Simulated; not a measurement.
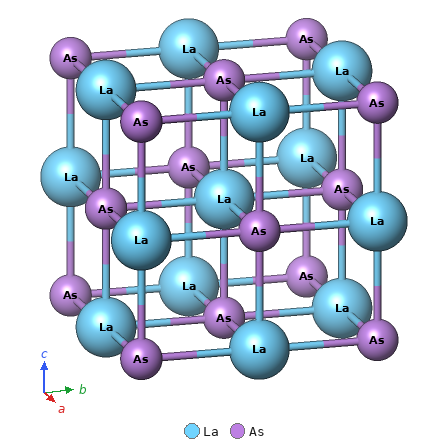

System: LaAs, space group Fm-3m (No. 225). The picture shows the conventional cell.

The given structure:
```
CELL_PARAMETERS angstrom
0.00000 3.07550 3.07550
3.07550 0.00000 3.07550
3.07550 3.07550 0.00000
ATOMIC_POSITIONS crystal
La 0.50000 0.50000 0.50000
As 0.00000 0.00000 0.00000
```

Computed with an electronic-structure code: all-electron LAPW DFT, no spin polarisation; energies at scaled volumes of the given cell, shape and fractions fixed, counted from the fit's minimum, third-order Birch-Murnaghan fit. Level: r2SCAN. Hubbard U: La f 5 eV.

k mesh 8×8×8; occupations Fermi–Dirac; smearing width 0.05 eV; potentials all electron LAPW, inner shells corrected to Dirac's equation; program settings basis error eV/atom 0.002.

Predict the energy and pressure against volume. The volume takes the values 27.34, 27.93, 28.51, 29.09, 29.67, 30.25, 30.84 Å³/atom.

A third-order Birch–Murnaghan fit gives V0 = 30.07 Å³/atom, B0 = 68.6 GPa and B′ = 4.0. The energy is 61.91 meV/atom at volume 27.34 Å³/atom and 3.99 meV/atom at 30.84 Å³/atom; the lowest computed point is at volume 30.25 Å³/atom (0.24 meV/atom). The pressure falls from 7.86 GPa at volume 27.34 Å³/atom to −1.64 GPa at 30.84 Å³/atom, and changes sign near 30.08 Å³/atom.

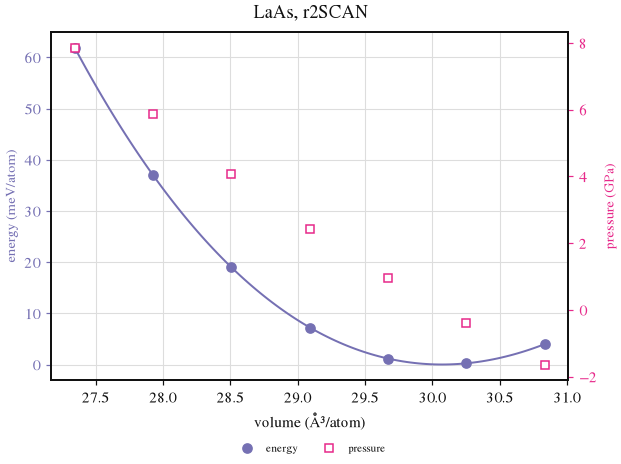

Caveats: the program warns: filled band counts differ across k points.

The r2SCAN+U equation of state behind this (2 atoms in its input) needed 38 s on 2 threads of Arm Neoverse V2. The host was shared, so the time is rough. The program was a development build.
